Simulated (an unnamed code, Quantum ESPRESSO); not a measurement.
# Bilayer T-MoS2: surface electronic structure, part 2 of 6

Aim: the bands that angle-resolved photoemission would see on bilayer T-MoS2, and the vacuum level.

The unnamed code and Quantum ESPRESSO 7.5; DFT, LDA, plane-wave PAW, default files, scalar-relativistic (the session's first sound run).

So far. Step 2 (The crystal that the slab is cut from): At the Fermi level the DOS is 1.10 states/eV a cell, and on the broadened curves S 3p holds 50 % of the total there.

**3. Relaxation**

System of this step: MoS2. The cell holds 6 atoms: 4 S and 2 Mo. Its edges and angles: a = 3.171 Å, b = 3.171 Å, c = 24.172 Å, α = 90.0°, β = 90.0°, γ = 120.0°. It derives from MoS2. How the cell was made: sheets cut from a layered crystal; 2 sheets. Regions: L1, 1 atom (1 S); L2, 1 atom (1 Mo); L3, 1 atom (1 S); rest, 3 atoms (2 S and 1 Mo). Vacuum lies along c.

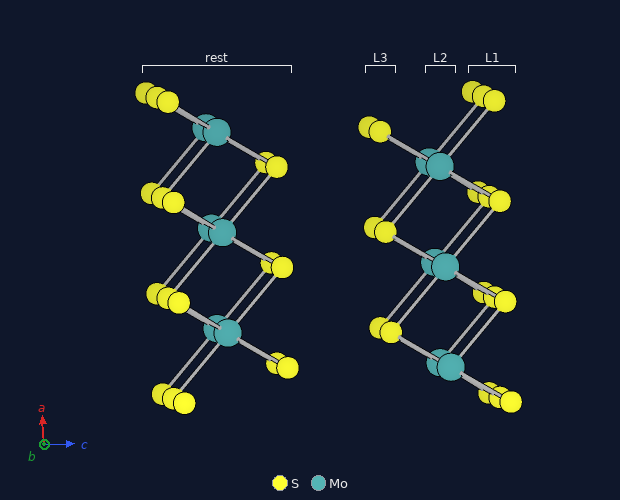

The cell of this step (sulfur yellow, molybdenum teal). Bonds to atoms that aren't drawn are left out. 3×2×1 cells are drawn. Some periodic images of atoms are drawn too.

Levels and vacuum steps follow bond lengths, so the atoms are relaxed first. A dispersion term is on, which sets the spacing of the sheets. Its parameters are those fitted for PBE, a rough choice beside LDA, which binds strongly by itself.

input.yaml reads:

```yaml
crystal:
  lattice:
    - [3.171, 0.0, 0.0]
    - [-1.5855, 2.746166555, 0.0]
    - [0.0, 0.0, 24.172495]
  atoms:
    - { symbol: S, position: [0.0, 0.0, 0.689730001] }
    - { symbol: Mo, position: [0.333333333, 0.666666667, 0.626486667] }
    - { symbol: S, position: [0.666666667, 0.333333333, 0.563243334] }
    - { symbol: S, position: [0.333333333, 0.666666667, 0.436756666] }
    - { symbol: Mo, position: [0.666666667, 0.333333333, 0.373513333] }
    - { symbol: S, position: [0.0, 0.0, 0.310269999] }
kpoints:
  mp_grid: { grid: [12, 12, 1] }
scf:
  occupations: { method: fermi_dirac, width: 0.02 }
  n_extra_bands: 8
hamiltonian:
  xc: lda
  pseudopotentials: { kind: paw }
  dispersion: d3bj
output:
  forces: true
  write_potential: true
  volumetric_format: []
relax:
  f_tol: 0.03
  max_steps: 45
  cell: { fix: [c, alpha, beta] }
```

Launch:

```bash
$ dft run input.yaml --threads 8 --pin off --max-ram 14336MiB --backend cpu --events-out ev --progress --plain --runs-dir out
```

Numbers of over 12 decimals in the logs are rounded to 6 here.

The log of the run:

```text
Warning: the engine holds no damping parameters fitted to this dispersion correction and functional, so the run takes those fitted to pbe (hamiltonian.dispersion, under Limitations)
[...]
Crystal: 6 atoms, lattice volume = 210.496 Å³
Basis set: ecut = 420 eV, 4113 PW (Γ)
Bands: 34, of which v1, the nominal top of the filled ones, is band 26 counted from 1 (25 counted from 0)
Symmetry: 12 space group operations
[...]
k-points: 19 of 144
[...]
SCF iter   1: F=—  HF=-13170.136426 eV  |F-HF|=—  |Δ(HF+E_count)|=         —  Δρ=5.80e-3  dr2=4.02e-2  ethr=1.77e-3  ⟨swp⟩=11.5  Hψ=3842  notcnv=0
[...]
SCF iter   7: F=-13170.126452 eV  HF=-13170.126452 eV  |F-HF|=3.15e-8  |Δ(HF+E_count)|=   2.85e-7  Δρ=2.57e-6  dr2=5.24e-8  ethr=1.92e-10  ⟨swp⟩=10.8  Hψ=4846  notcnv=0
SCF 1 converged in 7 iterations: F = -13170.126452 eV  dr2 = 5.24e-8
[...]
relax step   1: F+E_penalty+E_count = -13170.12645210 eV  Δ(F+E_penalty+E_count) = +0.000e0 eV  max|allowed force component| = 6.060e-1 eV/Å  Δτ_max = 0.0000 Å  P = -1.443 GPa  Ω = 210.496 Å³  fix = [c, alpha, beta]  reactions: c +0.634 GPa  (7 SCF iters, dr2 threshold 1.00e-7 eV, accepted)
Crystal: 6 atoms, lattice volume = 194.966 Å³
Basis set: ecut = 420 eV, 3813 PW (Γ)
[...]
iter 1 solved again at ethr=3.77e-4 eV; its pass at ethr=3.10e-3 eV (dr2=1.96e-1 eV) is discarded
[...]
SCF iter   6: F=-13170.442024 eV  HF=-13170.442024 eV  |F-HF|=1.44e-9  |Δ(HF+E_count)|=   2.52e-6  Δρ=1.54e-5  dr2=4.47e-7  ethr=1.15e-9  ⟨swp⟩=12.6  Hψ=5653  notcnv=0
SCF 2 converged in 6 iterations: F = -13170.442024 eV  dr2 = 4.47e-7
relax step   2: F+E_penalty+E_count = -13170.44202431 eV  Δ(F+E_penalty+E_count) = -3.156e-1 eV  max|allowed force component| = 2.023e-1 eV/Å  Δτ_max = 0.1942 Å  P = -0.888 GPa  Ω = 194.966 Å³  energy of the carried Pulay correction = +6.916e-4 eV  fix = [c, alpha, beta]  reactions: c -1.564 GPa  (6 SCF iters, dr2 threshold 6.00e-7 eV, accepted)
Crystal: 6 atoms, lattice volume = 194.040 Å³
Basis set: ecut = 420 eV, 3753 PW (Γ)
[...]
SCF iter   7: F=-13170.455095 eV  HF=-13170.455095 eV  |F-HF|=1.06e-7  |Δ(HF+E_count)|=   1.79e-6  Δρ=1.27e-5  dr2=3.66e-7  ethr=1.15e-9  ⟨swp⟩=10.7  Hψ=5989  notcnv=0
SCF 3 converged in 7 iterations: F = -13170.455095 eV  dr2 = 3.66e-7
relax step   3: F+E_penalty+E_count = -13170.45509459 eV  Δ(F+E_penalty+E_count) = -1.307e-2 eV  max|allowed force component| = 1.948e-1 eV/Å  Δτ_max = 0.1940 Å  P = +0.300 GPa  Ω = 194.040 Å³  energy of the carried Pulay correction = +7.345e-4 eV  fix = [c, alpha, beta]  reactions: c +0.343 GPa  (7 SCF iters, dr2 threshold 6.00e-7 eV, accepted)
[...]
relax step   4: F+E_penalty+E_count = -13170.47197218 eV  Δ(F+E_penalty+E_count) = -1.688e-2 eV  max|allowed force component| = 1.308e-1 eV/Å  Δτ_max = 0.0839 Å  P = +0.440 GPa  Ω = 194.368 Å³  energy of the carried Pulay correction = +7.193e-4 eV  fix = [c, alpha, beta]  reactions: c +0.495 GPa  (6 SCF iters, dr2 threshold 6.00e-7 eV, accepted)
[...]
relax step   5: F+E_penalty+E_count = -13170.47402939 eV  Δ(F+E_penalty+E_count) = -2.057e-3 eV  max|allowed force component| = 9.691e-3 eV/Å  Δτ_max = 0.0109 Å  P = -0.008 GPa  Ω = 194.881 Å³  energy of the carried Pulay correction = +6.955e-4 eV  fix = [c, alpha, beta]  reactions: c -0.031 GPa  (5 SCF iters, dr2 threshold 6.00e-7 eV, accepted)
[...]
SCF iter   6: F=-13170.473466 eV  HF=-13170.473466 eV  |F-HF|=1.64e-11  |Δ(HF+E_count)|=  3.64e-12  Δρ=3.03e-8  dr2=3.11e-12  ethr=1.00e-12  ⟨swp⟩=8.5  Hψ=3665  notcnv=0
SCF 6 converged in 6 iterations: F = -13170.473466 eV  dr2 = 3.11e-12
relax step   6: F+E_penalty+E_count = -13170.47346598 eV  Δ(F+E_penalty+E_count) = +5.634e-4 eV  max|allowed force component| = 9.737e-3 eV/Å  Δτ_max = 0.0000 Å  P = -0.010 GPa  Ω = 194.881 Å³  fix = [c, alpha, beta]  reactions: c -0.032 GPa  stress off target by 1.37e-3 GPa on what of the cell is left free  SCF on the basis re-selected at this cell (its energy is not comparable with the rows above)  (6 SCF iters)
basis re-selected at this cell: Δ(F+E_penalty+E_count) = +5.634e-4 eV, ΔP = -0.002 GPa vs the last step (what re-selecting the basis moved, of the pressure what is left beyond the Pulay correction that the steps carried, after the strain that the cell walked since its last selection, with what the two solves' SCF thresholds leave and, on support functions, any second-order correction that the steps lacked; it is no m [...]
WARN: The output density's exchange-correlation potential varies sharply where the density is thin. Do not read a vacuum level from v_tot or v_xc, or from such a field of the output density. On a cell that repeats whose density bears no net charge and no dipole along the vacuum's axis use v_es (v_loc + v_h of the components); under efield.dipole_correction with no amplitude use v_es + v_field, which holds any externa [...]
SCF converged after 6 iterations
Free energy (F): -13170.473466 eV
[...]
Internal energy: -13170.468730 eV  (E = F + TS)
E sigma→0 (E₀):  -13170.471098 eV
Entropy (-TS):   -0.004736 eV (-0.789 meV/atom)
Fermi energy:    3.546581 eV
[...]
--- Forces (eV/Å), atoms counted from 1 ---
  atom   1  S     -0.00000000    -0.00000000    -0.00616251
  atom   2  Mo     0.00000000    -0.00000000     0.00908435
  atom   3  S      0.00000000    -0.00000000    -0.00973698
  atom   4  S      0.00000000     0.00000000     0.00973698
  atom   5  Mo     0.00000000     0.00000000    -0.00908435
  atom   6  S      0.00000000     0.00000000     0.00616251
  max |Σ_I F_I| component: 1.30e-18 eV/Å
--- Stress (GPa, compression-positive) ---
        0.001375       0.000000      -0.000000
        0.000000       0.001375       0.000000
       -0.000000       0.000000      -0.031872
  P = ⅓ Tr σ = -0.0097 GPa (-0.097 kbar)
--- Band table (eV; the first three rows and the last of 19) ---
  k-point 0: bands = [... 22 lower, 2.7880, 2.8147, 2.8147, 3.3644, 3.6930, 3.6930, 3.8942, 3.8942, ... 4 higher]
  k-point 1: bands = [... 22 lower, 2.3194, 2.3910, 2.4709, 3.0623, 3.9038, 4.0207, 4.1135, 4.2218, ... 4 higher]
  k-point 2: bands = [... 22 lower, 1.9059, 2.0190, 2.1099, 2.6524, 3.9036, 4.3541, 4.3692, 4.6179, ... 4 higher]
  k-point 18: bands = [... 22 lower, 0.2034, 0.2034, 3.4647, 3.9851, 3.9851, 4.3456, 4.9226, 4.9226, ... 4 higher]
--- Relaxed structure (5 steps of the walk, 5 accepted, 1 SCFs on fresh bases) ---
  F+E_penalty+E_count = -13170.47346598 eV   max|allowed force component| = 9.737e-3 eV/Å   (the final SCF, on the basis selected at the relaxed cell)
  cell:  # Å, volume = 194.8805 Å³
    - [3.051112, 0, 0]
    - [-1.525556, 2.642340, 0]
    - [0, 0, 24.172495]
  atoms:
    - { symbol: S, position: [-3.2534810528954715e-18, 0, 0.683964] }
    - { symbol: Mo, position: [0.333333, 0.666667, 0.617572] }
    - { symbol: S, position: [0.666667, 0.333333, 0.550662] }
    - { symbol: S, position: [0.333333, 0.666667, 0.449338] }
    - { symbol: Mo, position: [0.666667, 0.333333, 0.382428] }
    - { symbol: S, position: [3.253481052895574e-18, 0, 0.316036] }
```

Wall time 12 s (8 threads of Arm Neoverse N1, shared host); peak memory 0.76 GiB; 83 s of CPU time.

Relaxation path:

```tsv
step	energy less that of the first step (eV)	largest force component (eV/Å)	pressure (GPa)	volume (Å³)
1	0.0000	0.6060	-1.44	210.50
2	-0.3156	0.2023	-0.89	194.97
3	-0.3286	0.1948	0.30	194.04
4	-0.3455	0.1308	0.44	194.37
5	-0.3476	0.0097	-0.01	194.88
6*	-0.3470	0.0097	-0.01	194.88
```

Relaxation steps marked * repeat the geometry before them on a plane-wave basis chosen anew for their cell, so energy and pressure can jump there.

Forces are held to the 12 operations that the run works with; a distortion that breaks them can't arise in this run.

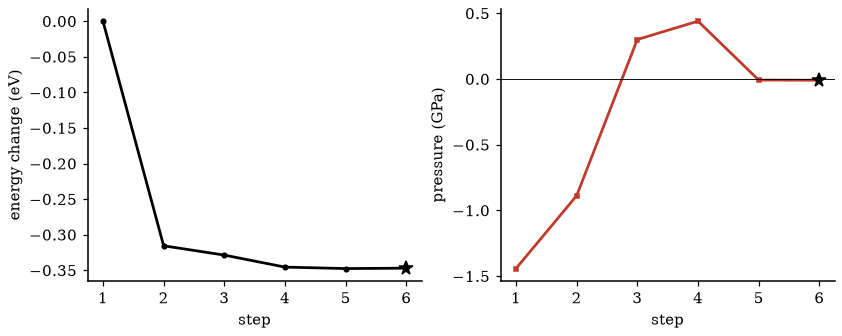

Energy and pressure along the relaxation. Stars mark steps on a basis chosen anew.

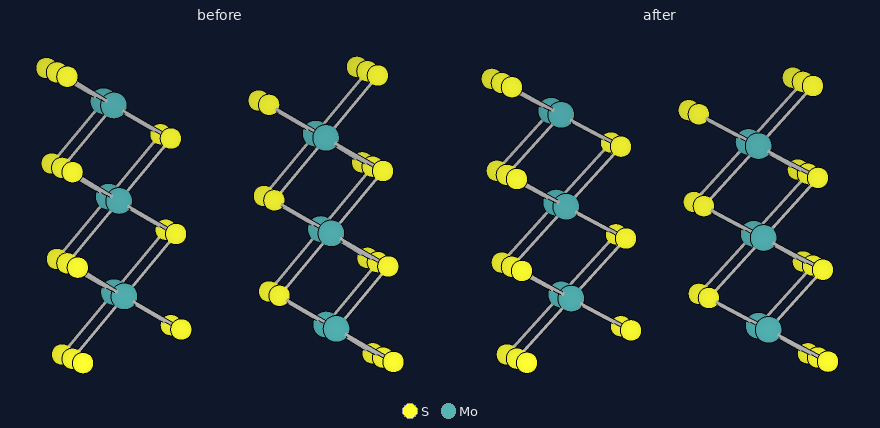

Before and after, at one scale. Bonds to atoms that aren't drawn are left out.

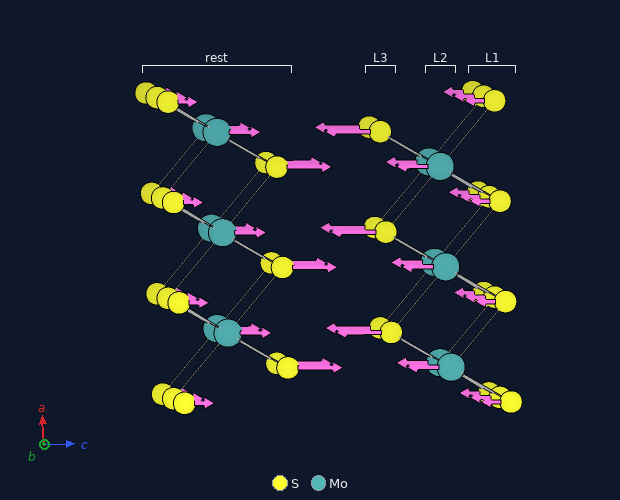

Displacements in the relaxation, exaggerated, measured against the changing cell; the longest in the cell stands for 0.30 Å. Bonds to atoms that aren't drawn are left out. 3×2×1 cells are drawn. Some periodic images of atoms are drawn too.

```tsv
cell as run	before	after	change
a (Å)	3.171	3.051	-3.8 %
b (Å)	3.171	3.051	-3.8 %
```

The atoms that moved most (Å, along periodic axes as changes of fractional coordinates times the final cell, across vacuum about the mean position):

```tsv
atom	dx	dy	dz	length
S4	0.000	0.000	0.304	0.304
S3	0.000	0.000	-0.304	0.304
Mo5	0.000	0.000	0.215	0.215
Mo2	0.000	0.000	-0.215	0.215
S1	0.000	0.000	-0.139	0.139
S6	0.000	0.000	0.139	0.139
```

Final coordinates:

```xyz
6
Lattice="3.0511 0.0000 0.0000 -1.5256 2.6423 0.0000 0.0000 0.0000 24.1725" Properties=species:S:1:pos:R:3
S     0.0000    0.0000   16.5331
Mo    0.0000    1.7616   14.9282
S     1.5256    0.8808   13.3109
S     0.0000    1.7616   10.8616
Mo    1.5256    0.8808    9.2442
S     0.0000    0.0000    7.6394
```

Numbers from this step:

```yaml
free_energy: -13170.4735 eV
energy_at_zero_smearing: -13170.4711 eV
smearing_term_ts: 0.004736 eV
fermi_energy: 3.547 eV
pressure: -0.009708 GPa
work_function_upper_face: 5.328 eV
work_function_lower_face: 5.328 eV
```

The relaxation ends with a largest force component of 0.0097 eV/Å.

(Part 2 of 6 ends here.)

[Logs are printed without paths, hosts, clocks, repeated set-up lines and the standing remarks that a program may print on its own settings, such as how far it seeks lower states.]

[Hosts, paths, dates, database ids (printed as entryN), source tags and the programs' standing remarks are cut or masked in the printed files.]

[Maps of the electrostatic potential energy from the unnamed code leave out the sawtooth potential of an applied field or a dipole correction, so their vacuum need not be flat; work functions include it.]
